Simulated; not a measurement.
# Preparing GaN (P6_3mc) as a host crystal, part 2 of 3

Aim: the runs on the perfect crystal GaN (P6_3mc) that a defect calculation needs first.

Plane-wave PAW DFT, r2SCAN; relaxation of the host's cell and atoms; PAW set soft_1 (the session's first sound run).

So far. Step 3 (Dielectric tensors of the host): The principal values of the electronic dielectric tensor are 5.83, 5.83 and 6.02. The principal values of the static dielectric tensor are 10.10, 10.10 and 11.19.

### 4. Defect free supercell relaxed in its symmetry

This step: plane-wave PAW DFT, r2SCAN; relaxation of the defect-free supercell in its symmetry; PAW set soft_1.

System of this step: GaN (P6_3mc). The cell holds 72 atoms: 36 Ga and 36 N. Its edges and angles: a = 9.550 Å, b = 9.550 Å, c = 10.368 Å, α = 90.0°, β = 90.0°, γ = 120.0°.

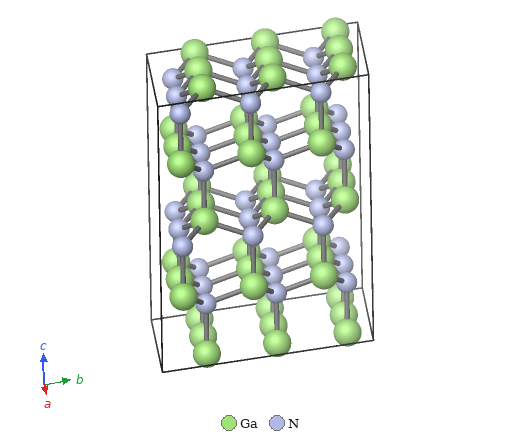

The cell of this step (gallium green, nitrogen light blue). Some periodic images of atoms are drawn too.

Contents of pristine.symmetric/input.yaml:

```yaml
crystal:
  lattice:
    - [9.5498178172, 0.0, 0.0]
    - [-4.7749089086, 8.2703848312, 0.0]
    - [0.0, 0.0, 10.3676634614]
  atoms:
    - { symbol: Ga, position: [0.2222222222, 0.1111111111, 0.2495531182] }
    - { symbol: Ga, position: [0.1111111111, 0.2222222222, 0.4995531182] }
    - { symbol: "N", position: [0.2222222222, 0.1111111111, 0.4379468818] }
    - { symbol: "N", position: [0.1111111111, 0.2222222222, 0.1879468818] }
    - { symbol: Ga, position: [0.2222222222, 0.1111111111, 0.7495531182] }
    - { symbol: Ga, position: [0.1111111111, 0.2222222222, 0.9995531182] }
    - { symbol: "N", position: [0.2222222222, 0.1111111111, 0.9379468818] }
    - { symbol: "N", position: [0.1111111111, 0.2222222222, 0.6879468818] }
    - { symbol: Ga, position: [0.2222222222, 0.4444444444, 0.2495531182] }
    - { symbol: Ga, position: [0.1111111111, 0.5555555556, 0.4995531182] }
    - { symbol: "N", position: [0.2222222222, 0.4444444444, 0.4379468818] }
    - { symbol: "N", position: [0.1111111111, 0.5555555556, 0.1879468818] }
    - { symbol: Ga, position: [0.2222222222, 0.4444444444, 0.7495531182] }
    - { symbol: Ga, position: [0.1111111111, 0.5555555556, 0.9995531182] }
    - { symbol: "N", position: [0.2222222222, 0.4444444444, 0.9379468818] }
    - { symbol: "N", position: [0.1111111111, 0.5555555556, 0.6879468818] }
    - { symbol: Ga, position: [0.2222222222, 0.7777777778, 0.2495531182] }
    - { symbol: Ga, position: [0.1111111111, 0.8888888889, 0.4995531182] }
    - { symbol: "N", position: [0.2222222222, 0.7777777778, 0.4379468818] }
    - { symbol: "N", position: [0.1111111111, 0.8888888889, 0.1879468818] }
    - { symbol: Ga, position: [0.2222222222, 0.7777777778, 0.7495531182] }
    - { symbol: Ga, position: [0.1111111111, 0.8888888889, 0.9995531182] }
    - { symbol: "N", position: [0.2222222222, 0.7777777778, 0.9379468818] }
    - { symbol: "N", position: [0.1111111111, 0.8888888889, 0.6879468818] }
    - { symbol: Ga, position: [0.5555555556, 0.1111111111, 0.2495531182] }
    - { symbol: Ga, position: [0.4444444444, 0.2222222222, 0.4995531182] }
    - { symbol: "N", position: [0.5555555556, 0.1111111111, 0.4379468818] }
    - { symbol: "N", position: [0.4444444444, 0.2222222222, 0.1879468818] }
    - { symbol: Ga, position: [0.5555555556, 0.1111111111, 0.7495531182] }
    - { symbol: Ga, position: [0.4444444444, 0.2222222222, 0.9995531182] }
    - { symbol: "N", position: [0.5555555556, 0.1111111111, 0.9379468818] }
    - { symbol: "N", position: [0.4444444444, 0.2222222222, 0.6879468818] }
    - { symbol: Ga, position: [0.5555555556, 0.4444444444, 0.2495531182] }
    - { symbol: Ga, position: [0.4444444444, 0.5555555556, 0.4995531182] }
    - { symbol: "N", position: [0.5555555556, 0.4444444444, 0.4379468818] }
    - { symbol: "N", position: [0.4444444444, 0.5555555556, 0.1879468818] }
    - { symbol: Ga, position: [0.5555555556, 0.4444444444, 0.7495531182] }
    - { symbol: Ga, position: [0.4444444444, 0.5555555556, 0.9995531182] }
    - { symbol: "N", position: [0.5555555556, 0.4444444444, 0.9379468818] }
    - { symbol: "N", position: [0.4444444444, 0.5555555556, 0.6879468818] }
    - { symbol: Ga, position: [0.5555555556, 0.7777777778, 0.2495531182] }
    - { symbol: Ga, position: [0.4444444444, 0.8888888889, 0.4995531182] }
    - { symbol: "N", position: [0.5555555556, 0.7777777778, 0.4379468818] }
    - { symbol: "N", position: [0.4444444444, 0.8888888889, 0.1879468818] }
    - { symbol: Ga, position: [0.5555555556, 0.7777777778, 0.7495531182] }
    - { symbol: Ga, position: [0.4444444444, 0.8888888889, 0.9995531182] }
    - { symbol: "N", position: [0.5555555556, 0.7777777778, 0.9379468818] }
    - { symbol: "N", position: [0.4444444444, 0.8888888889, 0.6879468818] }
    - { symbol: Ga, position: [0.8888888889, 0.1111111111, 0.2495531182] }
    - { symbol: Ga, position: [0.7777777778, 0.2222222222, 0.4995531182] }
    - { symbol: "N", position: [0.8888888889, 0.1111111111, 0.4379468818] }
    - { symbol: "N", position: [0.7777777778, 0.2222222222, 0.1879468818] }
    - { symbol: Ga, position: [0.8888888889, 0.1111111111, 0.7495531182] }
    - { symbol: Ga, position: [0.7777777778, 0.2222222222, 0.9995531182] }
    - { symbol: "N", position: [0.8888888889, 0.1111111111, 0.9379468818] }
    - { symbol: "N", position: [0.7777777778, 0.2222222222, 0.6879468818] }
    - { symbol: Ga, position: [0.8888888889, 0.4444444444, 0.2495531182] }
    - { symbol: Ga, position: [0.7777777778, 0.5555555556, 0.4995531182] }
    - { symbol: "N", position: [0.8888888889, 0.4444444444, 0.4379468818] }
    - { symbol: "N", position: [0.7777777778, 0.5555555556, 0.1879468818] }
    - { symbol: Ga, position: [0.8888888889, 0.4444444444, 0.7495531182] }
    - { symbol: Ga, position: [0.7777777778, 0.5555555556, 0.9995531182] }
    - { symbol: "N", position: [0.8888888889, 0.4444444444, 0.9379468818] }
    - { symbol: "N", position: [0.7777777778, 0.5555555556, 0.6879468818] }
    - { symbol: Ga, position: [0.8888888889, 0.7777777778, 0.2495531182] }
    - { symbol: Ga, position: [0.7777777778, 0.8888888889, 0.4995531182] }
    - { symbol: "N", position: [0.8888888889, 0.7777777778, 0.4379468818] }
    - { symbol: "N", position: [0.7777777778, 0.8888888889, 0.1879468818] }
    - { symbol: Ga, position: [0.8888888889, 0.7777777778, 0.7495531182] }
    - { symbol: Ga, position: [0.7777777778, 0.8888888889, 0.9995531182] }
    - { symbol: "N", position: [0.8888888889, 0.7777777778, 0.9379468818] }
    - { symbol: "N", position: [0.7777777778, 0.8888888889, 0.6879468818] }
basis:
  ecutwfc: 500
  xc_grid: 2
hamiltonian:
  xc: r2scan
  pseudopotentials: { kind: paw, paw: { folder: soft_1 } }
kpoints:
  mp_grid: { grid: [1, 1, 1] }
scf:
  occupations: { method: fermi_dirac, width: 0.01 }
  max_iter: 100
  lower_state_search: "off"
output:
  forces: true
relax:
  f_tol: 0.015
  max_steps: 60
  escape_saddle: false
checkpoint:
  write: "../pristine.symmetric.run"
  compress: false
  write_wavefunctions: false
  write_every: 100000
```

Run with:

```sh
$ dft run input.yaml --threads 32 --pin off --max-ram 84787MiB --backend cuda --events-out ev --progress --plain --runs-dir out --max-vram 78GiB
```

Numbers of over 12 decimals in the logs are rounded to 6 here.

The log of the run:

```text
[...]
device memory: the entry about to start is reckoned to put 3.9 GiB on a device that reports 172.3 GiB free (of which the cap on the GPU budget leaves the run 78.0 GiB)
GPU FFT provider: cuFFT
GPU libraries: cuBLAS 13.8.1, cuFFT 12.4.0, cuSOLVER 12.3.2
GPU matrix products: emulated (plane waves: as basis.precision tells), large ones in fixed point in workspaces of 1.00 GiB
Crystal: 72 atoms, lattice volume = 818.845 Å³
Basis set: ecut = 500 eV, 20899 PW (Γ), exchange–correlation on 144×144×160 points (8 copies of the dense FFT grid, shifted against one another)
Bands: 396, of which v1, the nominal top of the filled ones, is band 324 counted from 1 (323 counted from 0)
Symmetry: 216 space group operations
[...]
k-points: 1
[...]
GPU buffer pool allocated for 414720 grid points (all kernels)
GPU transforms: local potential: pruned to the plane-wave sphere, on 72×72×75; band sums: pruned to the plane-wave sphere, on 72×72×80
[...]
SCF iter   1: F=-150310.483914 eV  HF=-150363.777484 eV  |Δ(HF+E_count)|=         —  Δρ=1.19e-1  dr2=9.52e1  dr2_τ=1.11e1  Hψ=1270
[...]
SCF iter   3: F=-150344.687752 eV  HF=-150344.939702 eV  |Δ(HF+E_count)|=    1.48e0  Δρ=1.83e-2  dr2=2.06e0  dr2_τ=1.35e-1  Hψ=336
automatic band count: iteration 3 solves 375 bands in place of 396: the levels show a gap, and the empty bands left out lie too high to hold charge; the band table lists the bands solved (type scf.n_extra_bands for more)
SCF iter   4: F=-150344.882125 eV  HF=-150344.857988 eV  |Δ(HF+E_count)|=   8.17e-2  Δρ=3.39e-3  dr2=6.76e-2  dr2_τ=3.21e-3  Hψ=660
[...]
SCF iter   8: F=-150344.893507 eV  HF=-150344.893506 eV  |Δ(HF+E_count)|=   3.50e-5  Δρ=1.96e-5  dr2=3.16e-6  dr2_τ=8.25e-8  Hψ=1352
SCF 1 converged in 8 iterations: F = -150344.893507 eV  dr2 = 3.16e-6
[...]
relax step   1: F+E_penalty+E_count = -150344.89350704 eV  Δ(F+E_penalty+E_count) = +0.000e0 eV  max|allowed force component| = 1.639e-2 eV/Å  Δτ_max = 0.0000 Å  (8 SCF iters, dr2 threshold 5.63e-6 eV, accepted)
[...]
SCF iter   4: F=-150344.893715 eV  HF=-150344.893715 eV  |Δ(HF+E_count)|=   1.67e-7  Δρ=2.16e-6  dr2=3.38e-8  dr2_τ=1.71e-9  Hψ=1307
SCF 2 converged in 4 iterations: F = -150344.893715 eV  dr2 = 3.38e-8
relax step   2: F+E_penalty+E_count = -150344.89371511 eV  Δ(F+E_penalty+E_count) = -2.081e-4 eV  max|allowed force component| = 1.150e-2 eV/Å  Δτ_max = 0.0002 Å  (4 SCF iters, accepted)
[...]
SCF iter   2: F=-150344.893715 eV  HF=-150344.893715 eV  |Δ(HF+E_count)|=   1.05e-9  Δρ=1.36e-6  dr2=1.35e-8  dr2_τ=2.71e-10  Hψ=1045
SCF 3 converged in 2 iterations: F = -150344.893715 eV  dr2 = 1.35e-8
SCF converged after 2 iterations
Free energy (F): -150344.893715 eV
[...]
Internal energy: -150344.893715 eV  (E = F + TS)
E sigma→0 (E₀):  -150344.893715 eV
Fermi energy:    10.709104 eV
[...]
--- Forces (eV/Å), atoms counted from 1 ---
  atom   1  Ga    -0.00000000    -0.00000000     0.01176025
  atom   2  Ga    -0.00000000     0.00000000     0.01176025
  atom   3  N     -0.00000000     0.00000000    -0.01125823
  atom   4  N      0.00000000     0.00000000    -0.01125823
  atom   5  Ga    -0.00000000     0.00000000     0.01176025
  atom   6  Ga    -0.00000000     0.00000000     0.01176025
  [... 66 more lines of this table ...]
  max |Σ_I F_I| component: 1.81e-2 eV/Å
--- Relaxed structure (2 steps of the walk, 2 accepted, 0 SCFs on fresh bases) ---
  F+E_penalty+E_count = -150344.89371511 eV   max|allowed force component| = 1.150e-2 eV/Å
  atoms:
    - { symbol: Ga, position: [0.222222, 0.111111, 0.249573] }
    - { symbol: Ga, position: [0.111111, 0.222222, 0.499573] }
    - { symbol: N, position: [0.222222, 0.111111, 0.437927] }
    - { symbol: N, position: [0.111111, 0.222222, 0.187927] }
    - { symbol: Ga, position: [0.222222, 0.111111, 0.749573] }
    - { symbol: Ga, position: [0.111111, 0.222222, 0.999573] }
  [... 66 more lines of this table ...]
```

The job ended after 2.8 s (1 × NVIDIA GB200 with 32 threads of Arm Neoverse V2, shared host; peak memory 1.2 GiB; 5.8 s of CPU time).

No atom moved by 0.005 Å in the relaxation.

### 5. Defect free supercell relaxed from displaced atoms

This step: plane-wave PAW DFT, r2SCAN; relaxation of the defect-free supercell from random displacements, a test of the host's stability; PAW set soft_1.

pristine.rattled/input.yaml, as its differences from pristine.symmetric/input.yaml of step 4:

```diff
@@ -94,6 +94,6 @@
   f_tol: 0.015
-  max_steps: 60
-  escape_saddle: false
+  max_steps: 120
+  random_displacement: { amplitude: 0.06, seed: 877 }
 checkpoint:
-  write: "../pristine.symmetric.run"
+  write: "../pristine.rattled.run"
   compress: false
```

The log of the run:

```text
[...]
Crystal: 72 atoms, lattice volume = 818.845 Å³
Basis set: ecut = 500 eV, 20899 PW (Γ), exchange–correlation on 144×144×160 points (8 copies of the dense FFT grid, shifted against one another)
Bands: 396, of which v1, the nominal top of the filled ones, is band 324 counted from 1 (323 counted from 0)
Symmetry: 1 space group operations
k-points: 1
[...]
SCF iter   1: F=-150307.538540 eV  HF=-150361.663388 eV  |Δ(HF+E_count)|=         —  Δρ=1.20e-1  dr2=9.61e1  dr2_τ=1.12e1  Hψ=1281
[...]
SCF iter   4: F=-150342.555274 eV  HF=-150342.538841 eV  |Δ(HF+E_count)|=   7.99e-2  Δρ=3.32e-3  dr2=6.94e-2  dr2_τ=3.33e-3  Hψ=660
[...]
SCF iter   9: F=-150342.569444 eV  HF=-150342.569444 eV  |Δ(HF+E_count)|=   2.01e-6  Δρ=1.63e-5  dr2=1.87e-6  dr2_τ=1.84e-7  Hψ=1355
SCF 1 converged in 9 iterations: F = -150342.569444 eV  dr2 = 1.87e-6
[...]
relax step   1: F+E_penalty+E_count = -150342.56944401 eV  Δ(F+E_penalty+E_count) = +0.000e0 eV  max|allowed force component| = 1.948e0 eV/Å  Δτ_max = 0.0000 Å  (9 SCF iters, dr2 threshold 5.63e-6 eV, accepted)
[...]
relax step   2: F+E_penalty+E_count = -150344.30447189 eV  Δ(F+E_penalty+E_count) = -1.735e0 eV  max|allowed force component| = 1.091e0 eV/Å  Δτ_max = 0.0620 Å  (6 SCF iters, dr2 threshold 1.00e-4 eV, accepted)
relax step   3: F+E_penalty+E_count = -150344.89390832 eV  Δ(F+E_penalty+E_count) = -5.894e-1 eV  max|allowed force component| = 9.011e-3 eV/Å  Δτ_max = 0.0486 Å  (6 SCF iters, dr2 threshold 7.45e-5 eV, accepted)
[...]
SCF iter   1: F=-150344.893908 eV  HF=-150344.893918 eV  |Δ(HF+E_count)|=         —  Δρ=4.09e-5  dr2=1.28e-5  dr2_τ=1.31e-6  Hψ=876
[...]
SCF iter   2: F=-150344.893917 eV  HF=-150344.893916 eV  |Δ(HF+E_count)|=   1.48e-6  Δρ=1.95e-5  dr2=3.31e-6  dr2_τ=1.79e-7  Hψ=651
[...]
SCF iter   4: F=-150344.893918 eV  HF=-150344.893918 eV  |Δ(HF+E_count)|=   8.08e-7  Δρ=2.76e-6  dr2=5.65e-8  dr2_τ=9.06e-9  Hψ=1352
SCF 4 converged in 4 iterations: F = -150344.893918 eV  dr2 = 5.65e-8
relax step   4: F+E_penalty+E_count = -150344.89391798 eV  Δ(F+E_penalty+E_count) = -9.659e-6 eV  max|allowed force component| = 8.943e-3 eV/Å  Δτ_max = 0.0000 Å  (4 SCF iters, accepted)
[...]
SCF iter   1: F=-150344.893918 eV  HF=-150344.893918 eV  |Δ(HF+E_count)|=         —  Δρ=2.76e-6  dr2=5.65e-8  dr2_τ=9.06e-9  Hψ=1561
[...]
SCF iter   2: F=-150344.893918 eV  HF=-150344.893918 eV  |Δ(HF+E_count)|=   1.66e-9  Δρ=1.12e-6  dr2=1.15e-8  dr2_τ=9.21e-10  Hψ=1047
SCF 5 converged in 2 iterations: F = -150344.893918 eV  dr2 = 1.15e-8
SCF converged after 2 iterations
Free energy (F): -150344.893918 eV
[...]
Internal energy: -150344.893918 eV  (E = F + TS)
E sigma→0 (E₀):  -150344.893918 eV
Fermi energy:    10.709459 eV
[...]
--- Forces (eV/Å), atoms counted from 1 ---
  atom   1  Ga     0.00484512    -0.00893984     0.00380817
  atom   2  Ga     0.00338914    -0.00484700    -0.00481825
  atom   3  N     -0.00503276     0.00582170    -0.00286019
  atom   4  N     -0.00467593     0.00530176    -0.00364442
  atom   5  Ga    -0.00006416     0.00635806    -0.00042119
  atom   6  Ga     0.00357285     0.00038597     0.00348519
  [... 66 more lines of this table ...]
  max |Σ_I F_I| component: 2.06e-2 eV/Å
--- Relaxed structure (4 steps of the walk, 4 accepted, 0 SCFs on fresh bases) ---
  F+E_penalty+E_count = -150344.89391798 eV   max|allowed force component| = 8.943e-3 eV/Å
  atoms:
    - { symbol: Ga, position: [0.222596, 0.110918, 0.250012] }
    - { symbol: Ga, position: [0.111422, 0.221985, 0.500080] }
    - { symbol: N, position: [0.222563, 0.110859, 0.438299] }
    - { symbol: N, position: [0.111451, 0.221907, 0.188287] }
    - { symbol: Ga, position: [0.222488, 0.110773, 0.750051] }
    - { symbol: Ga, position: [0.111418, 0.221943, 0.999992] }
  [... 66 more lines of this table ...]
```

It took 3.9 s on 1 × NVIDIA GB200 with 32 threads; peak memory 1.2 GiB.

Relaxation path:

```
step  energy less that of the first step (eV)  largest force component (eV/Å)
   1                                   0.0000                          1.9484
   2                                  -1.7350                          1.0915
   3                                  -2.3245                          0.0090
   4                                  -2.3245                          0.0089
```

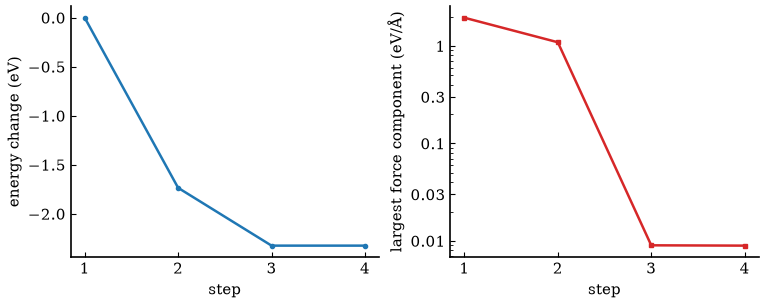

Energy and largest force along the relaxation.

The relaxation ends 32 meV an atom lower than the displaced start, with a largest force component of 0.0089 eV/Å.

### 6. Host on a dense mesh

This step: plane-wave PAW DFT, r2SCAN; single point of the defect-free host, a test of the k-point sampling; PAW set soft_1.

System of this step: GaN (P6_3mc). The structure is hexagonal, space group P6_3mc (No. 186). Conventional cell: a = 3.183 Å, b = 3.183 Å, c = 5.184 Å, α = 90.00°, β = 90.00°, γ = 120.00°. Nearest to Ga lie 4 N at 1.95 Å. Nearest to N lie 4 Ga at 1.95 Å. Farther neighbours and most contacts between anions are not listed.

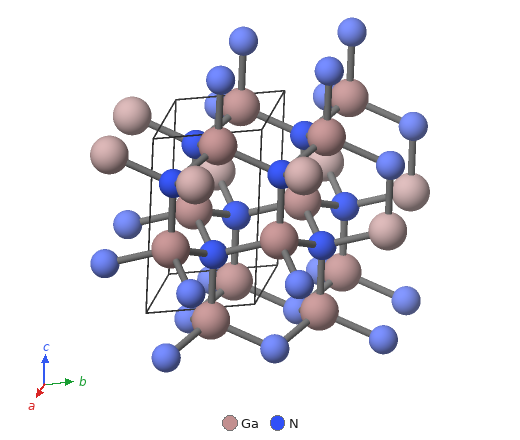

The cell of this step (gallium pink, nitrogen blue). 2×2×1 cells are drawn. Some periodic images of atoms are drawn too.

Contents of dense/input.yaml:

```yaml
crystal:
  lattice:
    - [3.1832726057, 0.0, 0.0]
    - [-1.5916363029, 2.7567949437, 0.0]
    - [0.0, 0.0, 5.1838317307]
  atoms:
    - { symbol: Ga, position: [0.6666666667, 0.3333333333, 0.4991062363] }
    - { symbol: Ga, position: [0.3333333333, 0.6666666667, 0.9991062363] }
    - { symbol: "N", position: [0.6666666667, 0.3333333333, 0.8758937637] }
    - { symbol: "N", position: [0.3333333333, 0.6666666667, 0.3758937637] }
basis:
  ecutwfc: 500
  xc_grid: 2
hamiltonian:
  xc: r2scan
  pseudopotentials: { kind: paw, paw: { folder: soft_1 } }
kpoints:
  mp_grid: { grid: [10, 10, 6] }
scf:
  occupations: { method: fermi_dirac, width: 0.01 }
  max_iter: 100
  lower_state_search: "off"
checkpoint:
  write: "../dense.run"
  compress: false
  write_wavefunctions: false
  write_every: 100000
```

The log of the run:

```text
[...]
GPU FFT provider: cuFFT
GPU libraries: cuBLAS 13.8.1, cuFFT 12.4.0, cuSOLVER 12.3.2
[...]
Crystal: 4 atoms, lattice volume = 45.491 Å³
Basis set: ecut = 500 eV, 1129 PW (Γ), exchange–correlation on 48×48×80 points (8 copies of the dense FFT grid, shifted against one another)
Bands: 22, of which v1, the nominal top of the filled ones, is band 18 counted from 1 (17 counted from 0)
Symmetry: 12 space group operations
[...]
k-points: 56 of 600 (time reversal used)
[...]
GPU buffer pool allocated for 23040 grid points (all kernels)
GPU transforms: local potential and band sums: pruned to the plane-wave sphere, on 24×24×40
[...]
SCF iter   1: F=-8351.002026 eV  HF=-8353.742503 eV  |Δ(HF+E_count)|=         —  Δρ=1.16e-1  dr2=4.96e0  dr2_τ=5.78e-1  Hψ=5135
[...]
SCF iter   9: F=-8352.780591 eV  HF=-8352.780591 eV  |Δ(HF+E_count)|=   5.95e-8  Δρ=5.59e-6  dr2=1.19e-8  dr2_τ=2.03e-10  Hψ=2530
SCF 1 converged in 9 iterations: F = -8352.780591 eV  dr2 = 1.19e-8
[...]
SCF converged after 9 iterations
Free energy (F): -8352.780591 eV
[...]
Internal energy: -8352.780591 eV  (E = F + TS)
E sigma→0 (E₀):  -8352.780591 eV
Fermi energy:    10.649773 eV
[...]
```

The job ended after 1.2 s (1 × NVIDIA GB200 with 32 threads; peak memory 0.93 GiB).

### 7. Defect free supercell at the zone centre

System of this step: GaN (P6_3mc). The cell holds 72 atoms: 36 Ga and 36 N. Cell: a = 9.550 Å, b = 9.550 Å, c = 10.368 Å, α = 90.0°, β = 90.0°, γ = 120.0°.

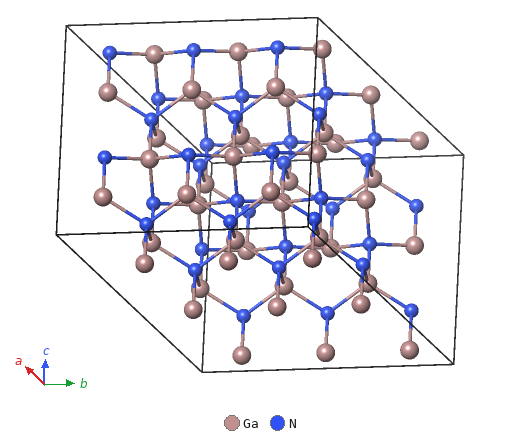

The cell of this step (gallium pink, nitrogen blue). Some periodic images of atoms are drawn too.

pristine.sampling_gamma/input.yaml, as its differences from pristine.rattled/input.yaml of step 5:

```diff
@@ -90,10 +90,4 @@
   lower_state_search: "off"
-output:
-  forces: true
-relax:
-  f_tol: 0.015
-  max_steps: 120
-  random_displacement: { amplitude: 0.06, seed: 877 }
 checkpoint:
-  write: "../pristine.rattled.run"
+  write: "../pristine.sampling_gamma.run"
   compress: false
```

The log of the run:

```text
[...]
GPU FFT provider: cuFFT
GPU libraries: cuBLAS 13.8.1, cuFFT 12.4.0, cuSOLVER 12.3.2
[...]
Crystal: 72 atoms, lattice volume = 818.845 Å³
Basis set: ecut = 500 eV, 20899 PW (Γ), exchange–correlation on 144×144×160 points (8 copies of the dense FFT grid, shifted against one another)
Bands: 396, of which v1, the nominal top of the filled ones, is band 324 counted from 1 (323 counted from 0)
Symmetry: 216 space group operations
[...]
k-points: 1
[...]
GPU buffer pool allocated for 414720 grid points (all kernels)
[...]
SCF iter   1: F=-150310.483929 eV  HF=-150363.777484 eV  |Δ(HF+E_count)|=         —  Δρ=1.19e-1  dr2=9.52e1  dr2_τ=1.11e1  Hψ=1270
[...]
SCF iter  10: F=-150344.893507 eV  HF=-150344.893507 eV  |Δ(HF+E_count)|=   6.98e-8  Δρ=6.96e-7  dr2=3.77e-9  dr2_τ=1.96e-10  Hψ=707
SCF 1 converged in 10 iterations: F = -150344.893507 eV  dr2 = 3.77e-9
[...]
SCF converged after 10 iterations
Free energy (F): -150344.893507 eV
[...]
Internal energy: -150344.893507 eV  (E = F + TS)
E sigma→0 (E₀):  -150344.893507 eV
Fermi energy:    10.708950 eV
[...]
```

It took 1.9 s on 1 × NVIDIA GB200 with 32 threads; peak memory 0.97 GiB; 3 s of CPU time.

(Continued in part 3 of 3.)

[Logs are printed without paths, hosts, clocks, repeated set-up lines and the standing remarks that a program may print on its own settings, such as how far it seeks lower states.]

[Hosts, paths, dates, database ids (printed as entryN), source tags and the programs' standing remarks are cut or masked in the printed files.]

[Runs of the host that timed out are not shown.]

[For some hosts the program warned that the k-mesh of the response run may be too coarse for force constants and the static dielectric constant; such warnings are not always shown.]

[The program warned that the k-mesh of a response run behind this text may be too coarse: force constants, and the static dielectric constant and all else formed from them, are not shown converged.]
